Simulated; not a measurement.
Single-point calculation, with input and output: TlCNO

TlCNO (P1, 8 atoms in the cell), computed with DFT r2SCAN, scalar-relativistic, plane waves, PAW, no spin polarisation.

The structure derives from a Materials Project entry. Figures and captions count atoms from 1; the log counts them from 0 in places.

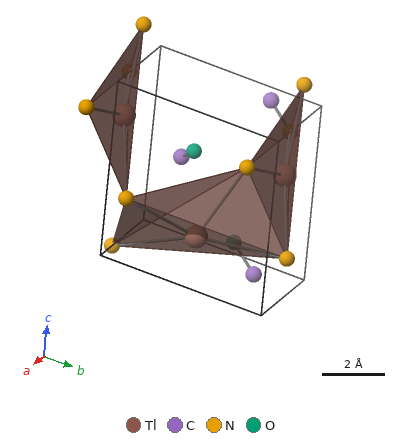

**Figure 1.** The structure (polyhedral view of the cell of the calculation, set on other vectors, seen slightly off an axis; polyhedra are completed across the faces of the cell). An atom can appear more than once, as a periodic image.

## Input
```yaml
crystal:
  lattice:
    - [-3.701344, 3.166629, 3.17163]
    - [3.701344, -3.166629, 3.17163]
    - [3.701344, 3.166629, -3.17163]
  atoms:
    - { symbol: Tl, position: [0.243867, 0.243867, 0.0] }
    - { symbol: Tl, position: [0.2436951412, 0.768040794, 0.4945787668] }
    - { symbol: C, position: [0.749845, 0.002305, 0.24754] }
    - { symbol: C, position: [0.754765, 0.502305, 0.75246] }
    - { symbol: "N", position: [0.752495, 0.13779, 0.114705] }
    - { symbol: "N", position: [0.023085, 0.63779, 0.885295] }
    - { symbol: O, position: [0.75124, 0.866038, 0.385202] }
    - { symbol: O, position: [0.480836, 0.366038, 0.614798] }
basis:
  ecutwfc: 500
  fft_grid_basis: typed
kpoints:
  mp_grid: { grid: [6, 6, 6] }
hamiltonian:
  xc: r2scan
  pseudopotentials: { kind: paw }
scf:
  occupations: { method: gaussian, width: 0.05 }
output:
  forces: true
  stress: true
  eigenvalues: true
  bader: true
  write_density: true
  volumetric_format: npy
```

Hardware: 2 threads of Arm Neoverse N1, 98 GiB of memory available, shared host.

Launch command:
```bash
dft run input.yaml --threads 2 --pin off --max-ram 4096MiB --backend cpu --events-out ev --progress --plain --runs-dir out
```

## What the program printed
```
Engine: dft, aarch64-unknown-linux-gnu
Pseudopotentials: kind: paw
Pseudopotential: Tl, paw, valence charge 13, recommended cutoff 500 eV (meta_gga), Tl.paw
Pseudopotential: C, paw, valence charge 4, recommended cutoff 500 eV (meta_gga), C.paw
Pseudopotential: N, paw, valence charge 5, recommended cutoff 500 eV (meta_gga), N.paw
Pseudopotential: O, paw, valence charge 6, recommended cutoff 500 eV (meta_gga), O.paw
Functional definition: r2SCAN
  parameter k0 = 0.174
  parameter k1 = 0.065
  parameter a1 = 4.9479
  exchange = r2scan_x(k0 = k0, k1 = k1, a1 = a1)
  correlation = r2scan_c
Crystal: 8 atoms, lattice volume = 148.696 Å³
Basis set: ecut = 500 eV, 3841 PW (Γ), exchange–correlation on 180×180×180 points (64 copies of the dense FFT grid, shifted against one another)
Bands: 36, of which v1, the nominal top of the filled ones, is band 28 counted from 1 (27 counted from 0)
Symmetry: 1 space group operations
Space group: P1 (ITA 1), of the structure as read, at distance tolerance 5.3e-5 Å
k-points: 112 of 216 (time reversal used)
Non-local potential: Tl, projectors of the file, l = 0: 2, l = 1: 2, l = 2: 2, l = 3: 1
Non-local potential: C, projectors of the file, l = 0: 2, l = 1: 2, l = 2: 1
Non-local potential: N, projectors of the file, l = 0: 2, l = 1: 2, l = 2: 1
Non-local potential: O, projectors of the file, l = 0: 2, l = 1: 2, l = 2: 1
PAW form: soft (Blöchl's): semilocal exchange-correlation on the pseudo side does not see the compensation charge
PAW frozen core: Tl, regenerated for the run's functional (the file was generated under x = pbe(κ = 0.804, μ = 0.2195149727645171), c = pbe(β = 0.06672455060314922))
PAW frozen core: C, regenerated for the run's functional (the file was generated under x = pbe(κ = 0.804, μ = 0.2195149727645171), c = pbe(β = 0.06672455060314922))
PAW frozen core: N, regenerated for the run's functional (the file was generated under x = pbe(κ = 0.804, μ = 0.2195149727645171), c = pbe(β = 0.06672455060314922))
PAW frozen core: O, regenerated for the run's functional (the file was generated under x = pbe(κ = 0.804, μ = 0.2195149727645171), c = pbe(β = 0.06672455060314922))
PAW one-centre angular grid: Tl, 590 points (default); XC on 160 Gauss nodes
PAW one-centre angular grid: C, 302 points (default); XC on 239 of its mesh's 2573 points in the sphere
PAW one-centre angular grid: N, 302 points (default); XC on 160 Gauss nodes
PAW one-centre angular grid: O, 302 points (default); XC on 160 Gauss nodes
Initial density: superposition of atomic densities (neutral atoms: chi_scale 0, normalization atom), corrected by the library's trained network
Initial wavefunctions: pseudopotential atomic-orbital guess
Functional: x = r2scan, c = r2scan; τ floored in thin density (d = 2e-4 eV/Å³)
SCF iter   1: F=—  HF=-25326.202086 eV  |F-HF|=—  |Δ(HF+E_count)|=         —  Δρ=8.95e-3  dr2=1.07e-1  dr2_τ=8.75e-1  ethr=1.77e-3  ⟨swp⟩=6.2  Hψ=18627  notcnv=0
preconditioner: auto → Resta (q_TF=auto, 2.318 Å⁻¹)  ε∞=3.5  [insulator: Δε(μ)=2.852 eV  Ē_g=14.284 eV  σ=0.050 eV  W_gap=1.00  n_scr=26 (ndim 8)  ℏωp=22.8 eV  f_vac=0.062  D(μ)=0.00/eV (n_scr^D=0)  ε∞_Penn≈3.5]
SCF iter   2: F=—  HF=-25326.222006 eV  |F-HF|=—  |Δ(HF+E_count)|=   1.99e-2  Δρ=3.85e-3  dr2=1.05e-2  dr2_τ=3.08e-3  ethr=1.91e-4  ⟨swp⟩=2.2  Hψ=8443  notcnv=0  defer=321
SCF iter   3: F=—  HF=-25326.218917 eV  |F-HF|=—  |Δ(HF+E_count)|=   3.09e-3  Δρ=1.25e-3  dr2=1.82e-3  dr2_τ=4.53e-4  ethr=1.88e-5  ⟨swp⟩=2.0  Hψ=6651  notcnv=0  defer=209
automatic band count: iteration 3 solves 35 bands in place of 36: the levels show a gap, and the empty bands left out lie too high to hold charge; the band table lists the bands solved (type scf.n_extra_bands for more)
SCF iter   4: F=—  HF=-25326.218605 eV  |F-HF|=—  |Δ(HF+E_count)|=   3.12e-4  Δρ=4.99e-4  dr2=2.27e-4  dr2_τ=2.49e-5  ethr=3.26e-6  ⟨swp⟩=2.0  Hψ=6623  notcnv=0  defer=209
SCF iter   5: F=—  HF=-25326.218611 eV  |F-HF|=—  |Δ(HF+E_count)|=   5.65e-6  Δρ=1.87e-4  dr2=3.67e-5  dr2_τ=6.63e-6  ethr=4.05e-7  ⟨swp⟩=2.0  Hψ=6812  notcnv=0  defer=209
SCF iter   6: F=—  HF=-25326.218698 eV  |F-HF|=—  |Δ(HF+E_count)|=   8.72e-5  Δρ=4.42e-5  dr2=2.96e-6  dr2_τ=2.51e-7  ethr=6.55e-8  ⟨swp⟩=2.0  Hψ=6849  notcnv=0  defer=209
SCF iter   7: F=—  HF=-25326.218699 eV  |F-HF|=—  |Δ(HF+E_count)|=   1.04e-6  Δρ=1.78e-5  dr2=4.39e-7  dr2_τ=7.15e-8  ethr=5.29e-9  ⟨swp⟩=2.0  Hψ=6847  notcnv=0  defer=209
SCF iter   8: F=-25326.218699 eV  HF=-25326.218699 eV  |F-HF|=3.36e-9  |Δ(HF+E_count)|=   4.01e-8  Δρ=5.12e-6  dr2=3.41e-8  dr2_τ=2.03e-9  ethr=1.79e-10  ⟨swp⟩=10.0  Hψ=18760  notcnv=0
SCF 1 converged in 8 iterations: F = -25326.218699 eV  dr2 = 3.41e-8
  greatest PAW one-centre occupation: 0.966 electrons in one spin orbital (limit 2), on the Tl atom at site 1 (counted from 0), in its partial waves of l = 2
SCF converged after 8 iterations
Free energy (F): -25326.218699 eV
Harris-Foulkes:  -25326.218699 eV  (|F-HF|=3.36e-9)
Internal energy: -25326.218699 eV  (E = F + TS)
E sigma→0 (E₀):  -25326.218699 eV
Fermi energy:    4.881974 eV
--- Per-component energies (eV) ---
  E_band       = -283.878350
  E_kinetic    = 1445.823147
  E_local      = -3867.698398  (includes V_loc(G=0)·N_el)
  E_nonlocal   = 879.292054
  E_hartree    = 1348.179947
  E_xc         = -791.708896
  E_vxc        = -818.867403  (∫ρ·V_xc dr)
  E_paw        = -21157.009476  (= ΣΔE_a)
  E_vpaw       = -676.376720  (= ΣTr[D̂ρ^β])
  E_aug_tail   = 0.002089  (compensation charges beyond the density's cutoff)
  E_vtau       = 57.584564  (kinetic-family band-sum trace: ∫τ·v_τ [+ j·A + Jᵃ·Aᵃ] dr)
  E_ewald      = -3185.006131
  E_core_change = 1.906963  (= ΣΔE_core)
  E_smearing   = -0.000000  (= −TS)
  E_closure    = -0.000000  (closes the sum)
  Σ components = -25326.218699   (vs F -25326.218699, Δ=0.00e0)
--- Forces (eV/Å), atoms counted from 1 ---
  atom   1  Tl     0.06501416    -0.01111951    -0.11439148
  atom   2  Tl    -0.10432209     0.09284328    -0.19208476
  atom   3  C      0.00455117    -0.21835042     0.34423314
  atom   4  C      0.01591843     0.03562842     0.20654745
  atom   5  N     -0.00612612     0.77954888    -0.76673946
  atom   6  N      0.02239131    -0.73751449    -0.72344729
  atom   7  O      0.01009041    -0.60594564     0.57753512
  atom   8  O     -0.00752538     0.66487550     0.66826778
  max |Σ_I F_I| component: 7.95e-5 eV/Å
--- Stress (GPa, compression-positive) ---
       -1.249533      -0.013478       0.016125
       -0.013478      -3.720688      -0.005431
        0.016125      -0.005431      -3.727206
  P = ⅓ Tr σ = -2.8991 GPa (-28.991 kbar)
--- Band table (eV; the first three rows and the last of 112) ---
  k-point 0: bands = ["-19.0523", "-18.9746", "-14.0277", "-13.9455", "-6.9649", "-6.8796", "-6.8555", "-6.8186", "-6.8110", "-6.7605", "-6.7426", "-6.7111", "-6.6936", "-6.6569", "-4.2355", "-3.9434", "-1.9884", "-1.9614", "-1.9399", "-1.6609", "-1.3494", "-0.4232", "0.6405", "0.7010", "1.2680", "1.7070", "1.8006", "2.4476", "8.0225", "8.4305", "8.5409", "8.7718", "8.8064", "10.3213", "10.3866"]
  k-point 1: bands = ["-19.0487", "-18.9774", "-14.0287", "-13.9450", "-6.9460", "-6.8706", "-6.8477", "-6.8092", "-6.8052", "-6.7598", "-6.7495", "-6.7203", "-6.7014", "-6.6759", "-4.2086", "-3.9511", "-2.1390", "-1.9882", "-1.8947", "-1.7606", "-1.1802", "-0.4455", "0.1382", "0.7648", "1.5760", "1.7683", "2.2101", "2.3845", "8.0086", "8.2993", "8.3837", "8.5451", "8.9786", "10.1524", "10.5143"]
  k-point 2: bands = ["-19.0407", "-18.9840", "-14.0305", "-13.9440", "-6.8951", "-6.8449", "-6.8283", "-6.7959", "-6.7854", "-6.7681", "-6.7587", "-6.7473", "-6.7258", "-6.7184", "-4.1411", "-3.9734", "-2.3863", "-1.9911", "-1.9036", "-1.8546", "-0.9820", "-0.5662", "-0.1777", "0.8242", "1.7837", "1.9514", "2.3566", "2.7211", "8.0332", "8.1386", "8.2584", "8.4311", "9.1781", "9.7175", "10.4632"]
  k-point 111: bands = ["-19.0277", "-18.9939", "-14.0036", "-13.9695", "-6.9450", "-6.8379", "-6.8331", "-6.8128", "-6.7689", "-6.7626", "-6.7301", "-6.7215", "-6.7190", "-6.6985", "-4.0107", "-3.9965", "-2.8170", "-2.1214", "-1.9763", "-1.5128", "-1.3428", "-0.5865", "-0.4707", "0.9239", "2.2753", "2.2969", "2.4545", "3.4592", "6.4058", "8.1130", "8.2541", "9.6581", "9.7834", "10.1000", "10.3510"]
--- Bader charges: 8 sites ---
  site symbol  charge [e]  shift [e]
     0     Tl      0.8219     0.0000
     1     Tl      0.8249     0.0000
     2      C      1.8888     0.0109
     3      C      1.8921     0.0108
     4      N     -1.4313     0.0073
     5      N     -1.4347     0.0073
     6      O     -1.2822     0.0036
     7      O     -1.2795     0.0036
  estimated error of the sums over rays = 2.9e-4 e
```

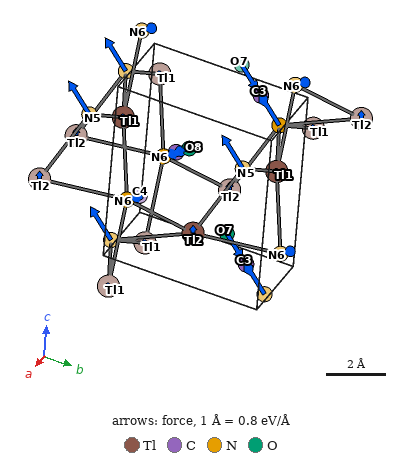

**Figure 2.** Forces on the atoms as blue arrows (ball-and-stick view of the cell of the calculation, set on other vectors, seen slightly off an axis; neighbours outside the cell are drawn fainter; atoms are numbered from 1 in the order of the input). The largest act on N5 (1.09 eV/Å); N6 (1.03 eV/Å); O8 (0.94 eV/Å); O7 (0.84 eV/Å), among others. The geometry is not a stationary point of this energy.

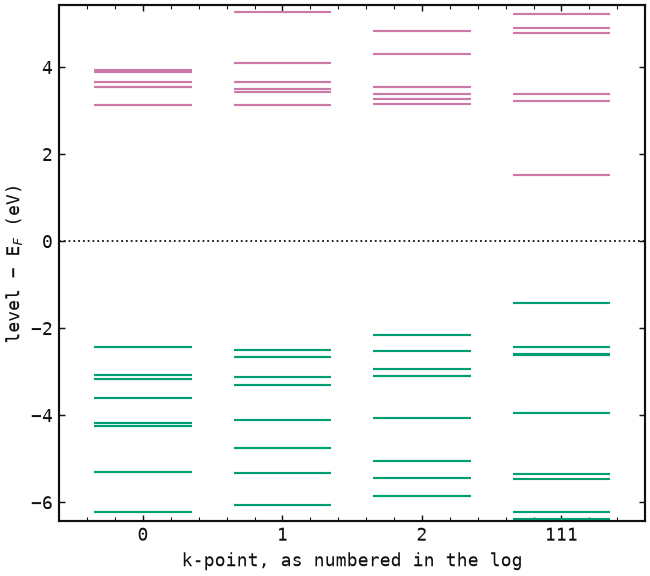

**Figure 3.** Kohn–Sham levels near the Fermi level (dotted) at the few k-points that the log prints; levels within 0.02 eV of each other stand side by side. Among these points the highest filled and lowest empty levels are 2.95 eV apart; the gap on the full mesh, 2.85 eV, has an edge at a point that isn't printed.

## Results in brief

- outcome: converged
- space group (tolerance 0.01 Å): P1 (1)
- electrons treated: 56
- free energy: −25326.2187 eV
- Fermi energy: 4.882 eV
- gap on the k-point mesh: 2.85 eV
- pressure: −2.90 GPa
- largest force (length of the vector): 1.093 eV/Å
- wall time: 2.8 min (CPU time 5.6 min)
- peak memory: 1 GiB

Spin–orbit coupling is left out, which matters for Tl.
